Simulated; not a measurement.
# Br on the O site in BaPbO₃: how the atoms around it move

Br on the O site in BaPbO₃, a crystal with space group C2/m: charge state +1, in a supercell of 40 atoms. The atoms were relaxed with PBEsol.

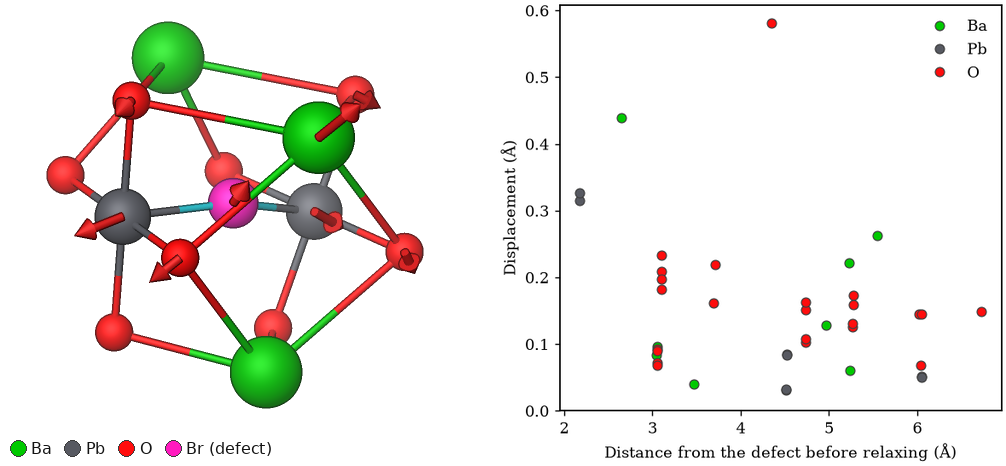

Left: the surroundings of the defect before relaxing, with arrows 3 times as long as the displacements. Right: how far each other atom moves.

The nearest neighbours of the Br atom are two Pb. Their distance from it grows from 2.18 to 2.54 Å on average. Br itself leaves the site's centre by 0.20 Å. The largest displacement of another atom is 0.58 Å; beyond 4.3 Å, half the shortest distance between a defect and its periodic image, no atom moves by more than 0.59 Å.

Run time: 42 s on 8 threads of Arm Neoverse V2, shared host (relaxation of atoms, PBEsol, Ba8Pb8BrO23, 40 atoms, charge +1, k-mesh 1×1×1, cutoff 420 eV).
